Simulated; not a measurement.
# C3H3FO: Born-Oppenheimer dynamics

What does C3H3FO do in its first 15 fs at constant energy, with the temperature set to 700 K?

Computed with an electronic-structure code, Gaussian basis. Level: PBE/def2-SVP.

### Step 1. Structure used throughout

The geometry comes from an earlier relaxation with PBE0-D4 in a triple-zeta def2 set; it is a stationary point, not always the lowest conformer.

SMILES `OCC#CF`, 8 atoms, charge 0, spin multiplicity 1.

Atoms are counted from 1 here; the program's logs count them from 0.

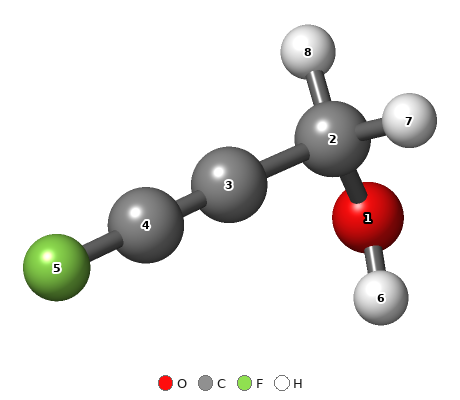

The structure; oxygen red, carbon grey, fluorine green, hydrogen white; atoms are numbered from 1 in the order of the file.

### Step 2. Dynamics

Input file in.yaml:

```yaml
crystal:
  periodic: [false, false, false]
  atoms:
    - {symbol: O, position_ang: [-0.713016, -0.233713, 1.549277]}
    - {symbol: C, position_ang: [-0.071907, -0.763207, 0.410699]}
    - {symbol: C, position_ang: [0.129071, 0.217050, -0.654012]}
    - {symbol: C, position_ang: [0.305528, 1.041673, -1.500868]}
    - {symbol: F, position_ang: [0.486774, 1.915354, -2.408840]}
    - {symbol: H, position_ang: [-0.227744, 0.547026, 1.829403]}
    - {symbol: H, position_ang: [0.897030, -1.211207, 0.669324]}
    - {symbol: H, position_ang: [-0.713536, -1.570175, 0.049317]}
basis:
  gaussian: {orbitals: def2-SVP}
hamiltonian: {xc: {name: PBE}}
md: {timestep: 0.5 fs, n_steps: 30, ensemble: nve, temperature: 700, initial_velocities: maxwell_boltzmann, seed: 969}
```

Command:

```
$ dft run in.yaml --threads 2 --pin off --events-out ev --progress --plain --max-ram 4352MiB
```

The log of the run:

```text
Functional definition: PBE
  name "PBE"
  cite "Perdew, Burke & Ernzerhof, Phys. Rev. Lett. 77, 3865 (1996) doi:10.1103/PhysRevLett.77.3865"
  parent pbe
  parameter kappa = 0.804
  parameter beta = 0.06672455060314922
  exchange = pbe_x(kappa = kappa, mu = beta*pi^2/3)
  correlation = pbe_c(beta = beta)
939 factors; their error is unknown
mean field evaluation 1: about -7897.3739 eV, gradient 6.1e1 eV
mean field evaluation 2: about -7876.6564 eV, gradient 1.1e2 eV
mean field evaluation 4: about -7905.6846 eV, gradient 9.3e0 eV
mean field evaluation 8: about -7905.8684 eV, gradient 2.7e-1 eV
mean field evaluation 16: about -7905.8287 eV, gradient 1.2e-4 eV
mean field -7905.82869719 eV, -290.5338458585 hartree, gradient 9.7e-6 eV, S^2 0.000000; 0 other end points of the search recorded, 0 dependent functions left out
the calculation of the forces begins
reference -7905.82872093 eV, -290.5338467309 hartree; 19, 19 occupied and 66, 66 virtual orbitals, 939 factors
md step     0: t =     0.00 fs  T =   700.0 K  F+E_penalty+E_count = -7905.82869719 eV  E_kin = 0.542892 eV  conserved = -7905.28580519 eV  (27 SCF iters)
these checks for a lower state are left out or cut short: starts, cluster_reference, orbital_swaps, neighbouring_geometries, increment
939 factors; their error is unknown
mean field -7905.83999893 eV, -290.5342611898 hartree, gradient 1.4e-5 eV, S^2 0.000000; 0 other end points of the search recorded, 0 dependent functions left out
the calculation of the forces begins
reference -7905.84002245 eV, -290.5342620544 hartree; 19, 19 occupied and 66, 66 virtual orbitals, 939 factors
md step     1: t =     0.50 fs  T =   714.8 K  F+E_penalty+E_count = -7905.83999893 eV  E_kin = 0.554383 eV  conserved = -7905.28561627 eV  (30 SCF iters)
these checks for a lower state are left out or cut short: starts, cluster_reference, orbital_swaps, neighbouring_geometries, increment
939 factors; their error is unknown
mean field evaluation 32: about -7905.8321 eV, gradient 1.4e-5 eV
mean field -7905.83213332 eV, -290.5339721340 hartree, gradient 1.4e-5 eV, S^2 0.000000; 0 other end points of the search recorded, 0 dependent functions left out
the calculation of the forces begins
reference -7905.83215668 eV, -290.5339729926 hartree; 19, 19 occupied and 66, 66 virtual orbitals, 939 factors
md step     2: t =     1.00 fs  T =   705.5 K  F+E_penalty+E_count = -7905.83213332 eV  E_kin = 0.547130 eV  conserved = -7905.28500366 eV  (30 SCF iters)
[... from here on, the SCF cycles and remarks between the steps are left out ...]
md step     3: t =     1.50 fs  T =   682.9 K  F+E_penalty+E_count = -7905.81408434 eV  E_kin = 0.529653 eV  conserved = -7905.28443179 eV  (30 SCF iters)
md step     4: t =     2.00 fs  T =   657.6 K  F+E_penalty+E_count = -7905.79430444 eV  E_kin = 0.510041 eV  conserved = -7905.28426318 eV  (30 SCF iters)
md step     5: t =     2.50 fs  T =   633.1 K  F+E_penalty+E_count = -7905.77542923 eV  E_kin = 0.490980 eV  conserved = -7905.28444950 eV  (30 SCF iters)
md step     6: t =     3.00 fs  T =   606.3 K  F+E_penalty+E_count = -7905.75484628 eV  E_kin = 0.470193 eV  conserved = -7905.28465376 eV  (30 SCF iters)
md step     7: t =     3.50 fs  T =   573.6 K  F+E_penalty+E_count = -7905.72949829 eV  E_kin = 0.444886 eV  conserved = -7905.28461276 eV  (30 SCF iters)
md step     8: t =     4.00 fs  T =   535.8 K  F+E_penalty+E_count = -7905.69983594 eV  E_kin = 0.415517 eV  conserved = -7905.28431918 eV  (29 SCF iters)
md step     9: t =     4.50 fs  T =   498.0 K  F+E_penalty+E_count = -7905.67013081 eV  E_kin = 0.386193 eV  conserved = -7905.28393781 eV  (30 SCF iters)
md step    10: t =     5.00 fs  T =   467.4 K  F+E_penalty+E_count = -7905.64611892 eV  E_kin = 0.362466 eV  conserved = -7905.28365338 eV  (30 SCF iters)
md step    11: t =     5.50 fs  T =   449.5 K  F+E_penalty+E_count = -7905.63219004 eV  E_kin = 0.348610 eV  conserved = -7905.28358001 eV  (29 SCF iters)
md step    12: t =     6.00 fs  T =   445.9 K  F+E_penalty+E_count = -7905.62954884 eV  E_kin = 0.345802 eV  conserved = -7905.28374668 eV  (30 SCF iters)
md step    13: t =     6.50 fs  T =   453.3 K  F+E_penalty+E_count = -7905.63570782 eV  E_kin = 0.351599 eV  conserved = -7905.28410869 eV  (30 SCF iters)
md step    14: t =     7.00 fs  T =   465.0 K  F+E_penalty+E_count = -7905.64517247 eV  E_kin = 0.360607 eV  conserved = -7905.28456520 eV  (29 SCF iters)
md step    15: t =     7.50 fs  T =   472.0 K  F+E_penalty+E_count = -7905.65104715 eV  E_kin = 0.366072 eV  conserved = -7905.28497553 eV  (30 SCF iters)
md step    16: t =     8.00 fs  T =   466.9 K  F+E_penalty+E_count = -7905.64725986 eV  E_kin = 0.362073 eV  conserved = -7905.28518675 eV  (30 SCF iters)
md step    17: t =     8.50 fs  T =   446.0 K  F+E_penalty+E_count = -7905.63096468 eV  E_kin = 0.345893 eV  conserved = -7905.28507178 eV  (30 SCF iters)
md step    18: t =     9.00 fs  T =   412.4 K  F+E_penalty+E_count = -7905.60446123 eV  E_kin = 0.319870 eV  conserved = -7905.28459157 eV  (28 SCF iters)
md step    19: t =     9.50 fs  T =   376.2 K  F+E_penalty+E_count = -7905.57564517 eV  E_kin = 0.291772 eV  conserved = -7905.28387345 eV  (31 SCF iters)
md step    20: t =    10.00 fs  T =   351.5 K  F+E_penalty+E_count = -7905.55582822 eV  E_kin = 0.272576 eV  conserved = -7905.28325186 eV  (30 SCF iters)
md step    21: t =    10.50 fs  T =   349.9 K  F+E_penalty+E_count = -7905.55450730 eV  E_kin = 0.271365 eV  conserved = -7905.28314253 eV  (30 SCF iters)
md step    22: t =    11.00 fs  T =   373.2 K  F+E_penalty+E_count = -7905.57317376 eV  E_kin = 0.289452 eV  conserved = -7905.28372190 eV  (30 SCF iters)
md step    23: t =    11.50 fs  T =   410.2 K  F+E_penalty+E_count = -7905.60283683 eV  E_kin = 0.318136 eV  conserved = -7905.28470088 eV  (30 SCF iters)
md step    24: t =    12.00 fs  T =   442.0 K  F+E_penalty+E_count = -7905.62833554 eV  E_kin = 0.342815 eV  conserved = -7905.28552051 eV  (30 SCF iters)
md step    25: t =    12.50 fs  T =   452.4 K  F+E_penalty+E_count = -7905.63664408 eV  E_kin = 0.350862 eV  conserved = -7905.28578233 eV  (30 SCF iters)
md step    26: t =    13.00 fs  T =   435.3 K  F+E_penalty+E_count = -7905.62303317 eV  E_kin = 0.337573 eV  conserved = -7905.28546022 eV  (30 SCF iters)
md step    27: t =    13.50 fs  T =   395.9 K  F+E_penalty+E_count = -7905.59181220 eV  E_kin = 0.307023 eV  conserved = -7905.28478885 eV  (30 SCF iters)
md step    28: t =    14.00 fs  T =   346.8 K  F+E_penalty+E_count = -7905.55299455 eV  E_kin = 0.268939 eV  conserved = -7905.28405513 eV  (30 SCF iters)
md step    29: t =    14.50 fs  T =   302.3 K  F+E_penalty+E_count = -7905.51789726 eV  E_kin = 0.234423 eV  conserved = -7905.28347385 eV  (30 SCF iters)
these checks for a lower state are left out or cut short: starts, cluster_reference, orbital_swaps, neighbouring_geometries, increment
939 factors; their error is unknown
mean field -7905.49566140 eV, -290.5216070191 hartree, gradient 2.0e-5 eV, S^2 0.000000; 0 other end points of the search recorded, 0 dependent functions left out
the calculation of the forces begins
reference -7905.49568579 eV, -290.5216079155 hartree; 19, 19 occupied and 66, 66 virtual orbitals, 939 factors
939 factors; their error is unknown
mean field evaluation 256: about -7905.5372 eV, gradient 4.0e-1 eV
mean field -7905.49566140 eV, -290.5216070191 hartree, gradient 2.0e-5 eV, S^2 0.000000; 1 other end points of the search recorded, 0 dependent functions left out
the calculation of the forces begins
reference -7905.49568579 eV, -290.5216079155 hartree; 19, 19 occupied and 66, 66 virtual orbitals, 939 factors
md step    30: t =    15.00 fs  T =   274.0 K  F+E_penalty+E_count = -7905.49566140 eV  E_kin = 0.212497 eV  conserved = -7905.28316394 eV  (28 SCF iters)
Total energy: -7905.49568579 eV, -290.5216079155 hartree
Atom 0 at    -0.711688    -0.309691     1.661150 Å, force     0.577685     2.051466    -1.000929 eV/Å
Atom 1 at    -0.115396    -0.797397     0.446998 Å, force     0.907070     0.138579    -0.418995 eV/Å
Atom 2 at     0.071893     0.241653    -0.671271 Å, force    -0.198248    -0.882719     0.928155 eV/Å
Atom 3 at     0.424810     1.075857    -1.505026 Å, force    -0.564579     1.013010    -1.313168 eV/Å
Atom 4 at     0.485717     1.958796    -2.506303 Å, force     0.144884    -1.438660     1.728882 eV/Å
Atom 5 at    -0.470556     0.686292     1.659569 Å, force    -0.490309    -1.901808     0.256318 eV/Å
Atom 6 at     0.980852    -1.143777     0.685389 Å, force    -1.431439    -0.023921    -0.481750 eV/Å
Atom 7 at    -0.777513    -1.682811     0.087050 Å, force     1.054936     1.044052     0.301487 eV/Å
Dipole moment:     0.140867     0.069040    -0.046862 e Å
```

Run time: 30 s. Hardware: 2 threads of Arm Neoverse V2, shared host.

### Step 3. The trajectory

One row in 2; energies are counted from the first frame:

```tsv
time (fs)	T (K)	potential (meV)	conserved (meV)	C2–H7 (Å)
0.0	700	0.0	0.00	1.098
1.0	705	-3.4	0.80	1.131
2.0	658	34.4	1.54	1.162
3.0	606	73.9	1.15	1.183
4.0	536	128.9	1.49	1.189
5.0	467	182.6	2.15	1.181
6.0	446	199.1	2.06	1.160
7.0	465	183.5	1.24	1.131
8.0	467	181.4	0.62	1.100
9.0	412	224.2	1.21	1.077
10.0	351	272.9	2.55	1.070
11.0	373	255.5	2.08	1.081
12.0	442	200.4	0.28	1.105
13.0	435	205.7	0.35	1.134
14.0	347	275.7	1.75	1.159
15.0	274	333.0	2.64	1.174
```

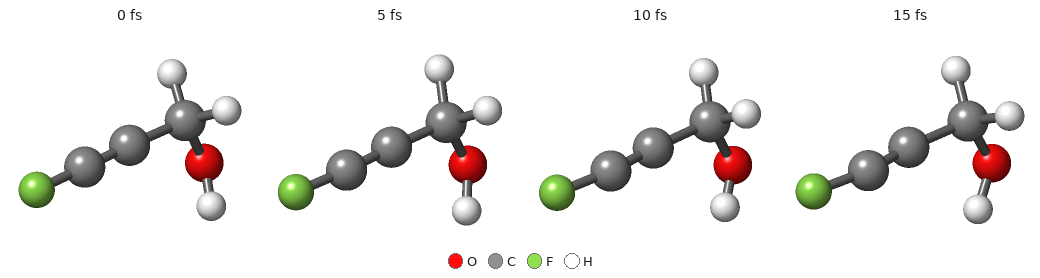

Four frames; sticks are those of the first frame.

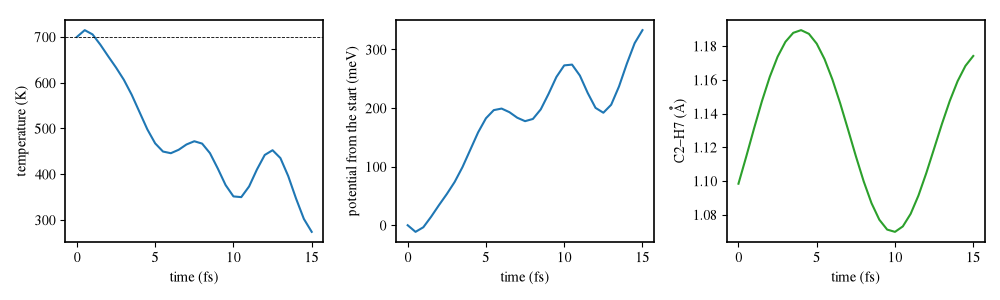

Temperature (the set value dashed), potential energy and the bond that swings most.

Positions (Å) and forces (eV/Å) at 15.0 fs:

```xyz
8

O    -0.712   -0.310    1.661    0.578    2.051   -1.001
C    -0.115   -0.797    0.447    0.907    0.139   -0.419
C     0.072    0.242   -0.671   -0.198   -0.883    0.928
C     0.425    1.076   -1.505   -0.565    1.013   -1.313
F     0.486    1.959   -2.506    0.145   -1.439    1.729
H    -0.471    0.686    1.660   -0.490   -1.902    0.256
H     0.981   -1.144    0.685   -1.431   -0.024   -0.482
H    -0.778   -1.683    0.087    1.055    1.044    0.301
```

### Step 4. Summary of results

| quantity | value |
| --- | --- |
| length | 30 steps of 0.5 fs |
| temperature, first and last frame | 700, 274 K |
| temperature, second half | mean 394 K, from 274 to 472 K |
| swing of the potential | 344 meV |
| largest change of the conserved energy | 2.66 meV |
| range of C2–H7 | 1.070 to 1.189 Å |

What this shows: From 700 K at the start the temperature swings between 274 and 715 K: with 8 atoms it has no steady value yet; starting near a minimum, about half of the kinetic energy flows into the potential. The conserved energy moves by 2.66 meV, 0.8 % of the potential's swing, so the step is short enough for this stretch. C2–H7 swings most, by 0.12 Å; no bond breaks. A run of 15 fs gives no averages.
